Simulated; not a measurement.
**Al2Cu: debugging inputs**

Aim, for Al2Cu: alter the input in ways that users do by mistake, and trace each outcome to its cause.

Computed with an electronic-structure code (DFT PBEsol, scalar-relativistic, plane waves, PAW for the base; runs at other levels say so in their headings and inputs, unless a step's input says otherwise).

2 further runs of the same task are left out: 1 that didn't finish, 1 set aside as unsound or not needed.

## Step 1: The structure to begin with

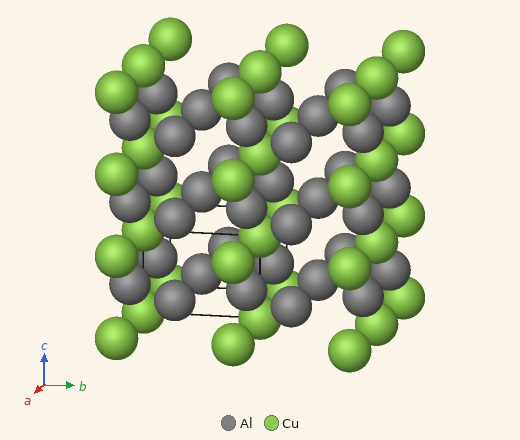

Start, viewed slightly off an axis; aluminium grey, copper green. 2×2×3 cells are drawn. Atoms on the faces are drawn again on the opposite ones.

As a file:

```cif
data_structure
_symmetry_space_group_name_H-M 'P 1'
_symmetry_Int_Tables_number 1
_cell_length_a 4.1052
_cell_length_b 4.1052
_cell_length_c 2.8913
_cell_angle_alpha 90.000
_cell_angle_beta 90.000
_cell_angle_gamma 90.000
_cell_volume 48.73
loop_
_atom_site_label
_atom_site_type_symbol
_atom_site_fract_x
_atom_site_fract_y
_atom_site_fract_z
_atom_site_occupancy
Al1 Al 0.50000 0.00000 0.50000 1
Al2 Al 0.00000 0.50000 0.50000 1
Cu1 Cu 0.00000 0.00000 0.00000 1
```

Source of the structure: the Materials Project (structure only). It is taken as it stands there.

## Step 2: The base input

Input file input.yaml:

```yaml
crystal:
  lattice:
    - [4.105182, 0.0, 0.0]
    - [0.0, 4.105182, 0.0]
    - [0.0, 0.0, 2.891313]
  atoms:
    - { symbol: Al, position: [0.5, 0.0, 0.5] }
    - { symbol: Al, position: [0.0, 0.5, 0.5] }
    - { symbol: Cu, position: [0.0, 0.0, 0.0] }
basis:
  ecutwfc: 420
kpoints:
  mp_grid: { grid: [10, 10, 14] }
hamiltonian:
  xc: pbesol
scf:
  occupations: { method: gaussian, width: 0.1 }
output:
  forces: true
  stress: true
  eigenvalues: true
  populations: true
```

It was run beforehand and gave: -2545.9816 eV/atom at zero smearing, pressure -2.40 GPa, largest force 0.000 eV/Å, no gap on the mesh, in 7 SCF cycles and 12 s.

The trials below also drop the population analysis, and some take a cap on SCF cycles, a coarser mesh or a wider smearing so that they end quickly.

## Step 3: Trial 1

input.yaml, as its differences from that of step 2:

```diff
@@ -17,2 +17,3 @@
   occupations: { method: gaussian, width: 0.1 }
+  max_iterations: 100
 output:
@@ -21,2 +22 @@
   eigenvalues: true
-  populations: true
```

Started as:

```console
dft run input.yaml --threads 1 --pin off --max-ram 2560MiB --backend cpu --events-out ev --progress --plain --runs-dir out
```

The program printed:

```text
Error: YAML parse error: error: line 18 column 3: unknown field `max_iterations`, expected one of max_iter, algorithm, n_extra_bands, self_checks, convergence, lower_state_search, omitted_lower_state_checks, lower_solution_reach, mixing, occupations, eigensolver, initial_density, exx
  --> <input>:18:3
   |
16 | scf:
17 |   occupations: { method: gaussian, width: 0.1 }
18 |   max_iterations: 100
   |   ^ unknown field `max_iterations`, expected one of max_iter, algorithm, n_extra_bands, self_checks, convergence, lower_state_search, omitted_lower_state_checks, lower_solution_reach, mixing, occupations, eigensolver, initial_density, exx
19 | output:
20 |   forces: true
   |
```

It took 0.03 s on 1 thread of Intel Xeon Platinum 8259CL at 2.50GHz (Skylake/Cascade Lake), shared host; peak memory 0.03 GiB.

**Diagnosis.** The program refused the input before any cycle. The fault is a key that the program doesn't know. The parser takes only the keys that it knows. The cure is the key removed, its setting being given under the right name.

## Step 4: Trial 2: an altered input

input.yaml, as its differences from that of step 2:

```diff
@@ -15,2 +15,3 @@
   xc: pbesol
+  hubbard: { sites: [{ species: Fe, l: d, u_eff: 4.0 }] }
 scf:
@@ -21,2 +22 @@
   eigenvalues: true
-  populations: true
```

Started as:

```console
dft run input.yaml --threads 1 --pin off --max-ram 2560MiB --backend cpu --events-out ev --progress --plain --runs-dir out
```

The program printed:

```text
Error: inconsistent input (hamiltonian.hubbard.sites[].species, crystal.atoms): hamiltonian.hubbard: Fe is not a species of this cell
```

It took 0.49 s on 1 thread of Intel Xeon Platinum 8259CL at 2.50GHz (Skylake/Cascade Lake), shared host; peak memory 0.1 GiB.

What went wrong: The input was turned down. The fault is a Hubbard U on a species that isn't in the cell. The entry names no atom of the cell. Remedy: the entry removed.

## Step 5: Trial 3

Input file input.yaml:

```yaml
crystal:
  lattice:
    - [4.105182, 0.0, 0.0]
    - [0.0, 4.105182, 0.0]
    - [0.0, 0.0, 2.891313]
  atoms:
    - { symbol: Al, position: [0.5166496157, 0.0136165787, 0.5050751731] }
    - { symbol: Al, position: [0.0062199064, 0.5144214409, 0.4969152411] }
    - { symbol: Cu, position: [-0.0109561314, -0.0260262672, 0.0572405625] }
basis:
  ecutwfc: 420
kpoints:
  mp_grid: { grid: [6, 6, 8] }
hamiltonian:
  xc: pbesol
scf:
  occupations: { method: gaussian, width: 0.1 }
output:
  forces: true
  stress: true
  eigenvalues: true
relax:
  adjacent_minimum: "off"
  f_tol: 0.005
  max_steps: 2
  cell: { stress_tol: 0.05 }
```

Started as:

```console
dft run input.yaml --threads 1 --pin off --max-ram 2560MiB --backend cpu --events-out ev --progress --plain --runs-dir out
```

The program printed:

```text
Warning: RAYON_NUM_THREADS=1 ignored (pool sized by the plan → 1); use --threads N
Engine: dft, x86_64-unknown-linux-gnu
Pseudopotentials: kind: paw
Pseudopotential: Al, paw, valence charge 3, recommended cutoff 420 eV (normal), Al.paw
Pseudopotential: Cu, paw, valence charge 19, recommended cutoff 420 eV (normal), Cu.paw
Functional definition: PBEsol
  exchange = pbesol_x
  correlation = pbesol_c
Crystal: 3 atoms, lattice volume = 48.726 Å³
Basis set: ecut = 420 eV, 945 PW (Γ), exchange–correlation on 60×60×40 points (8 copies of the dense FFT grid, shifted against one another)
Bands: 17, of which v1, the nominal top of the filled ones, is band 13 counted from 1 (12 counted from 0)
Symmetry: 1 space group operations
Space group: P1 (ITA 1), of the structure as read, at distance tolerance 3.7e-5 Å
k-points: 148 of 288 (time reversal used)
Non-local potential: Al, projectors of the file, l = 0: 2, l = 1: 2, l = 2: 1
Non-local potential: Cu, projectors of the file, l = 0: 3, l = 1: 2, l = 2: 3, l = 3: 1
PAW form: soft (Blöchl's): semilocal exchange-correlation on the pseudo side does not see the compensation charge
PAW frozen core: Al, regenerated for the run's functional, and the local potential with it (the file was generated under x = pbe(κ = 0.804, μ = 0.2195149727645171), c = pbe(β = 0.06672455060314922))
PAW frozen core: Cu, regenerated for the run's functional, and the local potential with it (the file was generated under x = pbe(κ = 0.804, μ = 0.2195149727645171), c = pbe(β = 0.06672455060314922))
PAW one-centre angular grid: Al, 110 points (default); XC on 64 Gauss nodes
PAW one-centre angular grid: Cu, 590 points (default); XC on 64 Gauss nodes
Initial density: superposition of atomic densities (neutral atoms: chi_scale 0, normalization atom), corrected by the library's trained network
Initial wavefunctions: pseudopotential atomic-orbital guess
Functional: x = pbesol(κ = 0.804, μ = 0.12345679012345678), c = pbesol(β = 0.046)
SCF iter   1: F=—  HF=-7637.727904 eV  |F-HF|=—  |Δ(HF+E_count)|=         —  Δρ=1.20e-2  dr2=4.20e-2  ethr=1.77e-3  ⟨swp⟩=5.2  Hψ=12896  notcnv=0
preconditioner: auto → Kerker (q_TF=auto, 2.441 Å⁻¹)  [metal: Δε(μ)=0.043 eV  Ē_g=8.071 eV  σ=0.100 eV  W_gap=0.24  n_scr=10 (ndim 8)  ℏωp=21.9 eV  f_vac=0.000  D(μ)=1.33/eV (n_scr^D=10)]
SCF iter   2: F=—  HF=-7637.720877 eV  |F-HF|=—  |Δ(HF+E_count)|=   7.03e-3  Δρ=1.25e-3  dr2=8.97e-4  ethr=1.68e-4  ⟨swp⟩=2.1  Hψ=5246  notcnv=0  defer=18
SCF iter   3: F=—  HF=-7637.720411 eV  |F-HF|=—  |Δ(HF+E_count)|=   4.66e-4  Δρ=1.37e-3  dr2=9.44e-4  ethr=3.59e-6  ⟨swp⟩=2.3  Hψ=3977  notcnv=0  defer=18
SCF iter   4: F=—  HF=-7637.720239 eV  |F-HF|=—  |Δ(HF+E_count)|=   1.72e-4  Δρ=5.95e-4  dr2=1.97e-4  ethr=3.59e-6  ⟨swp⟩=1.0  Hψ=2479  notcnv=0  defer=18
SCF iter   5: F=—  HF=-7637.720208 eV  |F-HF|=—  |Δ(HF+E_count)|=   3.13e-5  Δρ=1.50e-4  dr2=1.53e-5  ethr=7.87e-7  ⟨swp⟩=1.3  Hψ=2599  notcnv=0  defer=18
SCF iter   6: F=—  HF=-7637.720170 eV  |F-HF|=—  |Δ(HF+E_count)|=   3.77e-5  Δρ=2.97e-5  dr2=7.21e-7  ethr=6.10e-8  ⟨swp⟩=2.7  Hψ=3654  notcnv=0  defer=18
SCF iter   7: F=-7637.720170 eV  HF=-7637.720170 eV  |F-HF|=1.07e-8  |Δ(HF+E_count)|=   1.49e-7  Δρ=5.38e-6  dr2=2.31e-8  ethr=4.00e-10  ⟨swp⟩=5.5  Hψ=10901  notcnv=0
SCF 1 converged in 7 iterations: F = -7637.720170 eV  dr2 = 2.31e-8
relax step   1: F+E_penalty+E_count = -7637.72017013 eV  Δ(F+E_penalty+E_count) = +0.000e0 eV  max|allowed force component| = 1.234e0 eV/Å  Δτ_max = 0.0000 Å  P = +0.152 GPa  Ω = 48.726 Å³  (7 SCF iters, dr2 threshold 1.00e-7 eV, accepted)
Crystal: 3 atoms, lattice volume = 47.383 Å³
Basis set: ecut = 420 eV, 927 PW (Γ), exchange–correlation on 60×60×40 points (8 copies of the dense FFT grid, shifted against one another)
Initial density: handed on by an earlier stage of this run
Initial wavefunctions: those handed on with the density
iter 1 solved again at ethr=2.53e-4 eV; its pass at ethr=3.10e-3 eV (dr2=6.33e-2 eV) is discarded
SCF iter   1: F=—  HF=-7637.882017 eV  |F-HF|=—  |Δ(HF+E_count)|=         —  Δρ=1.30e-2  dr2=6.31e-2  ethr=2.53e-4  ⟨swp⟩=1.0  Hψ=14760  notcnv=0
preconditioner: auto → Kerker (q_TF=auto, 2.453 Å⁻¹)  [metal: Δε(μ)=0.005 eV  Ē_g=8.217 eV  σ=0.100 eV  W_gap=0.03  n_scr=10 (ndim 8)  ℏωp=22.2 eV  f_vac=0.000  D(μ)=1.00/eV (n_scr^D=4)]
SCF iter   2: F=—  HF=-7637.871061 eV  |F-HF|=—  |Δ(HF+E_count)|=   1.10e-2  Δρ=4.38e-3  dr2=9.57e-3  ethr=2.52e-4  ⟨swp⟩=2.5  Hψ=3912  notcnv=0
SCF iter   3: F=—  HF=-7637.868075 eV  |F-HF|=—  |Δ(HF+E_count)|=   2.99e-3  Δρ=2.73e-3  dr2=4.17e-3  ethr=3.83e-5  ⟨swp⟩=2.3  Hψ=3769  notcnv=0
SCF iter   4: F=—  HF=-7637.867202 eV  |F-HF|=—  |Δ(HF+E_count)|=   8.72e-4  Δρ=6.00e-4  dr2=1.99e-4  ethr=1.67e-5  ⟨swp⟩=2.5  Hψ=3717  notcnv=0
SCF iter   5: F=—  HF=-7637.867168 eV  |F-HF|=—  |Δ(HF+E_count)|=   3.41e-5  Δρ=9.19e-5  dr2=4.80e-6  ethr=7.94e-7  ⟨swp⟩=2.5  Hψ=3700  notcnv=0
SCF iter   6: F=—  HF=-7637.867195 eV  |F-HF|=—  |Δ(HF+E_count)|=   2.63e-5  Δρ=3.06e-5  dr2=4.89e-7  ethr=1.92e-8  ⟨swp⟩=2.2  Hψ=3818  notcnv=0
SCF iter   7: F=—  HF=-7637.867199 eV  |F-HF|=—  |Δ(HF+E_count)|=   4.03e-6  Δρ=8.20e-6  dr2=3.51e-8  ethr=1.96e-9  ⟨swp⟩=2.3  Hψ=4230  notcnv=0
SCF iter   8: F=—  HF=-7637.867199 eV  |F-HF|=—  |Δ(HF+E_count)|=   4.95e-9  Δρ=2.91e-6  dr2=4.35e-9  ethr=1.40e-10  ⟨swp⟩=2.1  Hψ=4376  notcnv=0
SCF iter   9: F=—  HF=-7637.867199 eV  |F-HF|=—  |Δ(HF+E_count)|=  2.36e-11  Δρ=5.12e-7  dr2=1.24e-10  ethr=1.74e-11  ⟨swp⟩=2.2  Hψ=4244  notcnv=0
SCF iter  10: F=-7637.867199 eV  HF=-7637.867199 eV  |F-HF|=0.00e0  |Δ(HF+E_count)|=  2.91e-11  Δρ=1.20e-7  dr2=6.79e-12  ethr=1.00e-12  ⟨swp⟩=5.6  Hψ=10636  notcnv=0
SCF 2 converged in 10 iterations: F = -7637.867199 eV  dr2 = 6.79e-12
relax step   2: F+E_penalty+E_count = -7637.86719876 eV  Δ(F+E_penalty+E_count) = -1.470e-1 eV  max|allowed force component| = 7.059e-1 eV/Å  Δτ_max = 0.0533 Å  P = +1.223 GPa  Ω = 47.383 Å³  energy of the carried Pulay correction = +5.176e-4 eV  (10 SCF iters, accepted)
Step failed. What follows is not a result of the run: it is the report of the last solve that finished, which converged after 10 SCF iterations.
Free energy (F): -7637.867199 eV
Harris-Foulkes:  -7637.867199 eV  (|F-HF|=0.00e0)
Internal energy: -7637.862016 eV  (E = F + TS)
E sigma→0 (E₀):  -7637.864608 eV
Entropy (-TS):   -0.005182 eV (-1.727 meV/atom)
Fermi energy:    9.721088 eV
--- Per-component energies (eV) ---
  E_band       = -492.860280
  E_kinetic    = 346.770548
  E_local      = -6162.463619  (includes V_loc(G=0)·N_el)
  E_nonlocal   = 407.293967
  E_hartree    = 2769.849135
  E_xc         = -168.809297
  E_vxc        = -175.046026  (∫ρ·V_xc dr)
  E_paw        = -2531.667034  (= ΣΔE_a)
  E_vpaw       = -449.113662  (= ΣTr[D̂ρ^β])
  E_aug_tail   = 0.000182  (compensation charges beyond the density's cutoff)
  E_ewald      = -2299.080378
  E_core_change = 0.244480  (= ΣΔE_core)
  E_smearing   = -0.005182  (= −TS)
  E_closure    = -0.000000  (closes the sum)
  Σ components = -7637.867199   (vs F -7637.867199, Δ=0.00e0)
--- Forces (eV/Å), atoms counted from 1 ---
  atom   1  Al    -0.40551365    -0.07792416     0.30484406
  atom   2  Al    -0.01652891    -0.62798601     0.40100777
  atom   3  Cu     0.42204171     0.70590838    -0.70584897
  max |Σ_I F_I| component: 2.85e-6 eV/Å
--- Stress (GPa, compression-positive) ---
        1.418855      -0.482155      -0.788639
       -0.482155       2.628905      -1.396582
       -0.788639      -1.396582      -0.566733
  P = ⅓ Tr σ = 1.1603 GPa (11.603 kbar)
--- Band table (eV; the first three rows and the last of 148) ---
  k-point 0: bands = ["-104.2454", "-61.7653", "-61.7558", "-61.7376", "-1.1367", "4.0222", "4.5162", "5.2337", "5.4591", "5.4807", "7.0729", "7.1050", "9.4826", "10.3486", "15.6198", "15.7564", "16.0476"]
  k-point 1: bands = ["-104.2453", "-61.7655", "-61.7561", "-61.7392", "-0.8412", "4.1213", "4.6300", "5.1992", "5.2154", "5.2669", "7.5701", "7.5974", "9.6449", "10.5349", "13.0031", "15.8883", "16.0194"]
  k-point 2: bands = ["-104.2450", "-61.7664", "-61.7569", "-61.7424", "0.0327", "4.3628", "4.7827", "4.8033", "4.8931", "5.3348", "8.6923", "8.7202", "9.7330", "10.1645", "11.1691", "16.4660", "16.5800"]
  k-point 147: bands = ["-104.2445", "-61.7694", "-61.7582", "-61.7452", "3.9032", "3.9228", "5.1738", "5.2348", "5.5592", "6.0906", "7.2551", "7.2816", "8.7486", "8.7800", "9.6781", "9.7193", "11.9328"]
End of that report.
Error: variable-cell relaxation did not converge after 2 steps: max|allowed force component| = 7.06e-1 eV/Å (threshold 5.0e-3), largest principal stress residual = 3.24e0 GPa on the free part of the cell (threshold 5.0e-2). Raise `relax.max_steps` over both its present limit and 2, loosen the thresholds, or start from a cell closer to the target (`relax.cell.p_target` or `relax.cell.sigma_target`). Where this run's directory can be resumed (`checkpoint.write`), a resume goes on for up to `relax.max_steps` more
```

Run time: 38 s. Hardware: 1 thread of Intel Xeon Platinum 8259CL at 2.50GHz (Skylake/Cascade Lake), shared host; peak memory 0.49 GiB.

What went wrong: The run ended without meeting its threshold. The fault is a relaxation cut at too few steps. Forces or stress still stood over their tolerances at the last step allowed. Remedy: more steps.

(Part 1 of 3 ends here.)
